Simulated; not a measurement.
Geometry relaxation of Ta$_{23}$BN$_{24}$ (part 1 of 3)

- system: Ta$_{23}$BN$_{24}$ (defect cell, 48 atoms in the cell)
- method: DFT PBE, scalar-relativistic, plane waves, PAW, spin-polarised

The structure derives from an entry of the Crystallography Open Database.

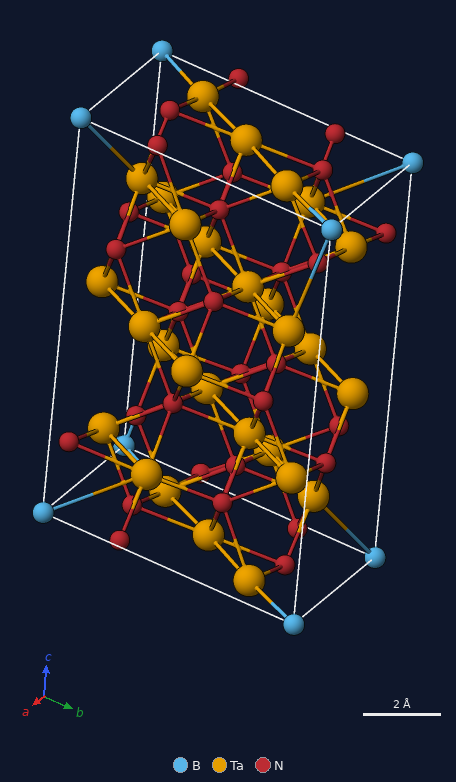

**Figure 1.** The input geometry (ball-and-stick view of the cell of the calculation, seen slightly off an axis).

**The input**
```yaml
crystal:
  lattice:
    - [-4.572, 2.639645, 4.918]
    - [4.572, -2.639645, 4.918]
    - [4.572, 7.918936, -4.918]
  atoms:
    - { symbol: B, position: [-0.0013400609, 0.0019486897, 4.03788e-05], spin: 0.5 }
    - { symbol: Ta, position: [0.5, 0.5, 0.0] }
    - { symbol: Ta, position: [0.3362007309, 0.8407688054, 0.1668135403] }
    - { symbol: Ta, position: [0.8296083857, 0.3351666796, 0.1628016556] }
    - { symbol: Ta, position: [0.666667, 0.666667, 0.333333] }
    - { symbol: Ta, position: [0.1720052131, 0.164470493, 0.3292672156] }
    - { symbol: Ta, position: [0.0, 0.5, 0.5] }
    - { symbol: Ta, position: [0.5, 0.0, 0.5] }
    - { symbol: Ta, position: [0.333333, 0.333333, 0.666667] }
    - { symbol: Ta, position: [0.8379636285, 0.8280884595, 0.6673415352] }
    - { symbol: Ta, position: [0.66517264, 0.161770292, 0.8352455736] }
    - { symbol: Ta, position: [0.1736578345, 0.6692015923, 0.8364750131] }
    - { symbol: Ta, position: [0.253408134, 0.2474657353, -0.0025818366] }
    - { symbol: Ta, position: [0.7466663269, 0.7427222207, -0.0047401417] }
    - { symbol: Ta, position: [0.583333, 0.083333, 0.166667] }
    - { symbol: Ta, position: [0.083333, 0.583333, 0.166667] }
    - { symbol: Ta, position: [0.916667, 0.916667, 0.333333] }
    - { symbol: Ta, position: [0.416667, 0.416667, 0.333333] }
    - { symbol: Ta, position: [0.25, 0.75, 0.5] }
    - { symbol: Ta, position: [0.75, 0.25, 0.5] }
    - { symbol: Ta, position: [0.583333, 0.583333, 0.666667] }
    - { symbol: Ta, position: [0.083333, 0.083333, 0.666667] }
    - { symbol: Ta, position: [0.916667, 0.416667, 0.833333] }
    - { symbol: Ta, position: [0.416667, 0.916667, 0.833333] }
    - { symbol: "N", position: [0.2916704252, 0.1192185808, 0.1592143653], spin: 0.5 }
    - { symbol: "N", position: [0.791666, 0.625, 0.166667] }
    - { symbol: "N", position: [0.625, 0.958334, 0.333333] }
    - { symbol: "N", position: [0.125, 0.458334, 0.333333] }
    - { symbol: "N", position: [0.958333, 0.791667, 0.5] }
    - { symbol: "N", position: [0.458333, 0.291667, 0.5] }
    - { symbol: "N", position: [0.291666, 0.625, 0.666667] }
    - { symbol: "N", position: [0.791666, 0.125, 0.666667] }
    - { symbol: "N", position: [0.625, 0.458334, 0.833333] }
    - { symbol: "N", position: [0.1196881675, 0.9600209148, 0.8306076998], spin: 0.5 }
    - { symbol: "N", position: [0.9652057905, 0.2951160844, 0.0076666532], spin: 0.5 }
    - { symbol: "N", position: [0.458333, 0.791667, 0.0] }
    - { symbol: "N", position: [0.375, 0.541666, 0.166667] }
    - { symbol: "N", position: [0.8717060375, 0.0379789373, 0.1682125766], spin: 0.5 }
    - { symbol: "N", position: [0.708334, 0.375, 0.333333] }
    - { symbol: "N", position: [0.208334, 0.875, 0.333333] }
    - { symbol: "N", position: [0.041667, 0.208333, 0.5] }
    - { symbol: "N", position: [0.541667, 0.708333, 0.5] }
    - { symbol: "N", position: [0.375, 0.041666, 0.666667] }
    - { symbol: "N", position: [0.875, 0.541666, 0.666667] }
    - { symbol: "N", position: [0.710614527, 0.8791151245, 0.8322537989], spin: 0.5 }
    - { symbol: "N", position: [0.208334, 0.375, 0.833333] }
    - { symbol: "N", position: [0.0414827615, 0.706093167, -0.0027234135], spin: 0.5 }
    - { symbol: "N", position: [0.541667, 0.208333, 0.0] }
magnetization:
  spin_polarized: true
basis:
  ecutwfc: 420
  fft_grid_basis: typed
kpoints:
  mp_grid: { grid: [2, 2, 2] }
hamiltonian:
  xc: pbe
  pseudopotentials: { kind: paw }
scf:
  occupations: { method: gaussian, width: 0.05 }
output:
  forces: true
  stress: false
  eigenvalues: false
  bader: false
  write_density: false
  volumetric_format: npy
  populations: true
relax:
  adjacent_minimum: "off"
  max_steps: 30
  f_tol: 0.05
```

Machine: 8 threads of Arm Neoverse V2, 24 GiB of memory available, shared host.

Command:
```bash
dft run input.yaml --threads 8 --pin off --max-ram 16384MiB --backend cpu --events-out ev --progress --plain --runs-dir out
```

**The program's output**
```
settings of this run that can trade accuracy for cost: output.eigenvalues: false. Do not mix this run's numbers with those of runs without the same settings; the input reference describes each key
Engine: dft, aarch64-unknown-linux-gnu
Pseudopotentials: kind: paw
Pseudopotential: B, paw, valence charge 3, recommended cutoff 420 eV (normal), B.paw
Pseudopotential: Ta, paw, valence charge 13, recommended cutoff 420 eV (normal), Ta.paw
Pseudopotential: N, paw, valence charge 5, recommended cutoff 420 eV (normal), N.paw
Functional definition: PBE
  parameter kappa = 0.804
  parameter beta = 0.06672455060314922
  exchange = pbe_x(kappa = kappa, mu = beta*pi^2/3)
  correlation = pbe_c(beta = beta)
Crystal: 48 atoms, lattice volume = 474.821 Å³
Basis set: ecut = 420 eV, 9315 PW (Γ), exchange–correlation on 100×100×144 points (8 copies of the dense FFT grid, shifted against one another)
Bands: 261, of which v1, the nominal top of the filled ones, is band 211 counted from 1 (210 counted from 0)
Symmetry: 1 space group operations
Space group: P1 (ITA 1), of the structure as read, at distance tolerance 7.8e-5 Å
Magnetic group: BNS 1.1 (UNI 1), of the structure as read, at distance tolerance 7.8e-5 Å
k-points: 8
Non-local potential: B, projectors of the file, l = 0: 2, l = 1: 2, l = 2: 1
Non-local potential: Ta, projectors of the file, l = 0: 3, l = 1: 2, l = 2: 2, l = 3: 1
Non-local potential: N, projectors of the file, l = 0: 2, l = 1: 2, l = 2: 1
PAW form: soft (Blöchl's): semilocal exchange-correlation on the pseudo side does not see the compensation charge
PAW one-centre angular grid: B, 110 points (default); XC on 64 Gauss nodes
PAW one-centre angular grid: Ta, 590 points (default); XC on 64 Gauss nodes
PAW one-centre angular grid: N, 110 points (default); XC on 64 Gauss nodes
Initial density: superposition of atomic densities (chi_scale 0.1, normalization cell, long waves kept (reshape's long-wave potential 0.23 eV rms))
Starting moments: Σ|m| = 3.5 μB on 7 of 48 sites
Initial wavefunctions: pseudopotential atomic-orbital guess
Functional: x = pbe(κ = 0.804, μ = 0.2195149727645171), c = pbe(β = 0.06672455060314922)
SCF iter   1: F=—  HF=-237815.190416 eV  |F-HF|=—  |Δ(HF+E_count)|=         —  Δρ=4.42e-2 (↑4.42e-2 ↓3.69e-2)  dr2=9.93e1  dr2_m=4.98e-1  M=0.554 μB ∫|m|=0.945 μB  β_m=0.30  ethr=3.10e-3  ⟨swp⟩=6.0  Hψ=15499  notcnv=0  defer=216
Mixer restart at iter 1: flushing history
preconditioner: auto → Kerker (q_TF=auto, 2.675 Å⁻¹)  [metal: Δε(μ)=0.004 eV  Ē_g=10.195 eV  σ=0.050 eV  W_gap=0.05  n_scr=154 (ndim 8)  ℏωp=26.3 eV  f_vac=0.000  D(μ)=23.30/eV (n_scr^D=204)]
spin=Collinear: Kerker preconditioning applied to the charge; magnetization (m = ρ↑ − ρ↓) channel mixes plain (no charge-response kernel on spin).
SCF iter   2: F=—  HF=-237813.154632 eV  |F-HF|=—  |Δ(HF+E_count)|=    2.04e0  Δρ=2.90e-2 (↑2.90e-2 ↓2.54e-2)  dr2=4.09e1  dr2_m=3.02e-1  M=0.504 μB ∫|m|=0.739 μB  β_m=0.56  ethr=3.10e-3  ⟨swp⟩=2.1  Hψ=5180  notcnv=0  defer=643
SCF iter   3: F=—  HF=-237820.716191 eV  |F-HF|=—  |Δ(HF+E_count)|=    7.56e0  Δρ=1.05e-2 (↑8.28e-3 ↓1.05e-2)  dr2=1.88e0  dr2_m=2.66e-2  M=0.335 μB ∫|m|=0.380 μB  β_m=0.72  ethr=3.10e-3  ⟨swp⟩=2.9  Hψ=5916  notcnv=0  defer=644
SCF iter   4: F=—  HF=-237822.100833 eV  |F-HF|=—  |Δ(HF+E_count)|=    1.38e0  Δρ=3.77e-3 (↑3.77e-3 ↓3.74e-3)  dr2=2.65e-1  dr2_m=1.58e-3  M=0.195 μB ∫|m|=0.209 μB  β_m=0.75  ethr=4.47e-4  ⟨swp⟩=3.2  Hψ=6812  notcnv=0  defer=645
SCF iter   5: F=—  HF=-237822.071908 eV  |F-HF|=—  |Δ(HF+E_count)|=         —  Δρ=1.52e-3 (↑1.52e-3 ↓1.41e-3)  dr2=3.99e-2  dr2_m=2.78e-4  M=0.131 μB ∫|m|=0.136 μB  β_m=0.75  ethr=6.27e-5  ⟨swp⟩=2.0  Hψ=5740  notcnv=0  defer=645
SCF iter   6: F=—  HF=-237822.084697 eV  |F-HF|=—  |Δ(HF+E_count)|=   1.28e-2  Δρ=5.80e-4 (↑5.80e-4 ↓5.44e-4)  dr2=1.04e-2  dr2_m=4.39e-5  M=0.097 μB ∫|m|=0.098 μB  β_m=0.88  ethr=9.45e-6  ⟨swp⟩=2.3  Hψ=5778  notcnv=0  defer=645
SCF iter   7: F=—  HF=-237822.087997 eV  |F-HF|=—  |Δ(HF+E_count)|=   3.30e-3  Δρ=2.64e-4 (↑2.38e-4 ↓2.64e-4)  dr2=1.92e-3  dr2_m=9.76e-6  M=0.064 μB ∫|m|=0.065 μB  β_m=0.89  ethr=2.46e-6  ⟨swp⟩=2.0  Hψ=5162  notcnv=0  defer=645
SCF iter   8: F=—  HF=-237822.088314 eV  |F-HF|=—  |Δ(HF+E_count)|=   3.16e-4  Δρ=1.02e-4 (↑9.36e-5 ↓1.02e-4)  dr2=4.41e-4  dr2_m=3.92e-6  M=0.044 μB ∫|m|=0.045 μB  β_m=0.95  ethr=4.55e-7  ⟨swp⟩=2.0  Hψ=5792  notcnv=0  defer=645
SCF iter   9: F=—  HF=-237822.088280 eV  |F-HF|=—  |Δ(HF+E_count)|=   3.40e-5  Δρ=3.14e-5 (↑3.08e-5 ↓3.14e-5)  dr2=2.39e-5  dr2_m=1.35e-6  M=0.027 μB ∫|m|=0.027 μB  β_m=0.97  ethr=1.04e-7  ⟨swp⟩=2.0  Hψ=5318  notcnv=0  defer=645
SCF iter  10: F=—  HF=-237822.088287 eV  |F-HF|=—  |Δ(HF+E_count)|=   7.47e-6  Δρ=1.63e-5 (↑1.63e-5 ↓1.48e-5)  dr2=4.33e-6  dr2_m=5.71e-7  M=0.018 μB ∫|m|=0.018 μB  β_m=0.98  ethr=5.65e-9  ⟨swp⟩=1.5  Hψ=10251  notcnv=0
SCF iter  11: F=—  HF=-237822.088288 eV  |F-HF|=—  |Δ(HF+E_count)|=   8.00e-7  Δρ=9.04e-6 (↑9.04e-6 ↓8.84e-6)  dr2=8.16e-7  dr2_m=2.73e-7  M=0.012 μB ∫|m|=0.012 μB  β_m=0.99  ethr=1.03e-9  ⟨swp⟩=2.7  Hψ=7741  notcnv=0
SCF iter  12: F=-237822.088289 eV  HF=-237822.088289 eV  |F-HF|=5.57e-8  |Δ(HF+E_count)|=   7.00e-7  Δρ=5.55e-6 (↑5.55e-6 ↓5.20e-6)  dr2=1.87e-7  dr2_m=9.35e-8  M=0.007 μB ∫|m|=0.007 μB  ethr=1.93e-10  ⟨swp⟩=2.0  Hψ=7590  notcnv=0
WARN: the starting moments were not kept: the SCF closed with an absolute magnetisation of 7.2e-3 μB, where they sum to 3.5 μB in size (7 sites). That is at most 0.1 of that sum. Measured as dr2_m measures the in/out step, that magnetisation stands 5.8e-7 eV from none, at or under the dr2_threshold of 6.3e-5 eV: it is no larger than a step whose dr2_m would equal this threshold. The system may hold no moment; this SCF shows only that its start led to no more than that. To try another start: raise the starting moments (crystal.atoms[].spin, magnetization.per_species, magnetization.initial_magnetization, or on a non-collinear deck that types none of these the spinor_matrix: blocks that start its atoms; where the total moment is fixed, keep their sum and leave initial_magnetization as it is; typed ones take the place of any that the run laid by itself, positive ones on a crystal's lanthanoids without a Hubbard term where scf.initial_density.shell_occupations: [] is typed) or, if the notice of its spin-set hold's release reads "site moments contracting" or "site moments show no strong build", lengthen the hold (scf.mixing.spin_hold: { on: { confirm: 4 } }). Each may lead to a state that holds a moment. A second SCF, from the converged charge density, with the starting moments and any scf.initial_density.shell_occupations laid on it anew, would have followed, and was not run: the deck does not ask for one (magnetization.retry_lost_moments is false, the default). To let it run, set magnetization.retry_lost_moments: true and run the deck again, where that key's refused combinations let it; where memory then withholds it, that run's warning says so.
SCF 1 converged in 12 iterations: F = -237822.088289 eV  dr2 = 1.87e-7
  greatest PAW one-centre occupation: 0.999 electrons in one spin orbital (limit 2), on the Ta atom at site 23 (counted from 0), in its partial waves of l = 0
relax step   1: F+E_penalty+E_count = -237822.08828863 eV  Δ(F+E_penalty+E_count) = +0.000e0 eV  max|allowed force component| = 5.800e0 eV/Å  Δτ_max = 0.0000 Å  (12 SCF iters, dr2 threshold 6.25e-5 eV, accepted)
Initial density: handed on by an earlier stage of this run
Starting moments: Σ|m| = 3.5 μB on 7 of 48 sites; this step starts from the density that it was given
Initial wavefunctions: those handed on with the density
iter 1 solved again at ethr=3.05e-4 eV; its pass at ethr=3.10e-3 eV (dr2=1.29e0 eV) is discarded
SCF iter   1: F=—  HF=-237824.449105 eV  |F-HF|=—  |Δ(HF+E_count)|=         —  Δρ=6.66e-3 (↑6.63e-3 ↓6.66e-3)  dr2=1.32e0  dr2_m=1.19e-2  M=0.007 μB ∫|m|=0.071 μB  β_m=0.30  ethr=3.05e-4  ⟨swp⟩=1.6  Hψ=13464  notcnv=0  defer=650
preconditioner: auto → Kerker (q_TF=auto, 2.675 Å⁻¹)  [metal: Δε(μ)=0.033 eV  Ē_g=10.048 eV  σ=0.050 eV  W_gap=0.36  n_scr=154 (ndim 8)  ℏωp=26.3 eV  f_vac=0.000  D(μ)=28.08/eV (n_scr^D=296)]
spin=Collinear: Kerker preconditioning applied to the charge; magnetization (m = ρ↑ − ρ↓) channel mixes plain (no charge-response kernel on spin).
SCF iter   2: F=—  HF=-237824.412953 eV  |F-HF|=—  |Δ(HF+E_count)|=   3.62e-2  Δρ=4.74e-3 (↑4.72e-3 ↓4.74e-3)  dr2=5.99e-1  dr2_m=6.66e-3  M=0.006 μB ∫|m|=0.054 μB  β_m=0.62  ethr=3.05e-4  ⟨swp⟩=1.1  Hψ=4178  notcnv=0  defer=652
SCF iter   3: F=—  HF=-237824.365228 eV  |F-HF|=—  |Δ(HF+E_count)|=   4.77e-2  Δρ=9.83e-4 (↑9.83e-4 ↓9.79e-4)  dr2=3.02e-2  dr2_m=2.05e-4  M=0.003 μB ∫|m|=0.011 μB  β_m=0.73  ethr=1.42e-4  ⟨swp⟩=2.6  Hψ=5826  notcnv=0  defer=652
SCF iter   4: F=—  HF=-237824.358395 eV  |F-HF|=—  |Δ(HF+E_count)|=   6.83e-3  Δρ=2.84e-4 (↑2.84e-4 ↓2.84e-4)  dr2=1.43e-3  dr2_m=4.08e-6  M=0.002 μB ∫|m|=0.003 μB  β_m=0.85  ethr=7.15e-6  ⟨swp⟩=2.1  Hψ=6921  notcnv=0  defer=652
SCF iter   5: F=—  HF=-237824.359090 eV  |F-HF|=—  |Δ(HF+E_count)|=   6.95e-4  Δρ=1.03e-4 (↑1.02e-4 ↓1.03e-4)  dr2=4.40e-4  dr2_m=3.29e-7  M=0.001 μB ∫|m|=0.001 μB  β_m=0.86  ethr=3.39e-7  ⟨swp⟩=2.0  Hψ=5880  notcnv=0  defer=652
SCF iter   6: F=-237824.359020 eV  HF=-237824.359041 eV  |F-HF|=2.08e-5  |Δ(HF+E_count)|=   4.94e-5  Δρ=2.75e-5 (↑2.75e-5 ↓2.75e-5)  dr2=3.00e-5  dr2_m=8.27e-9  M=0.001 μB ∫|m|=0.001 μB  ethr=2.37e-8  ⟨swp⟩=2.1  Hψ=13294  notcnv=0
the starting moments were not kept: the SCF closed with an absolute magnetisation of 6.5e-4 μB, where they sum to 3.5 μB in size (7 sites). That is at most 0.1 of that sum. Measured as dr2_m measures the in/out step, that magnetisation stands 5.3e-9 eV from none, at or under the dr2_threshold of 1.0e-4 eV: it is no larger than a step whose dr2_m would equal this threshold.
SCF 2 converged in 6 iterations: F = -237824.359020 eV  dr2 = 3.00e-5
  greatest PAW one-centre occupation: 0.999 electrons in one spin orbital (limit 2), on the Ta atom at site 1 (counted from 0), in its partial waves of l = 0
relax step   2: F+E_penalty+E_count = -237824.35902005 eV  Δ(F+E_penalty+E_count) = -2.271e0 eV  max|allowed force component| = 2.178e0 eV/Å  Δτ_max = 0.1949 Å  (6 SCF iters, dr2 threshold 1.00e-4 eV, accepted)
[... from here on the SCF iterations and repeated set-up lines of each step are left out, up to the last step ...]
SCF 3 converged in 7 iterations: F = -237826.147942 eV  dr2 = 2.54e-5
```

Timing: the run behind this (48 atoms in its input) needed 4.5 min of wall time on 8 threads of Arm Neoverse V2. The machine was shared, and the program was a development build.
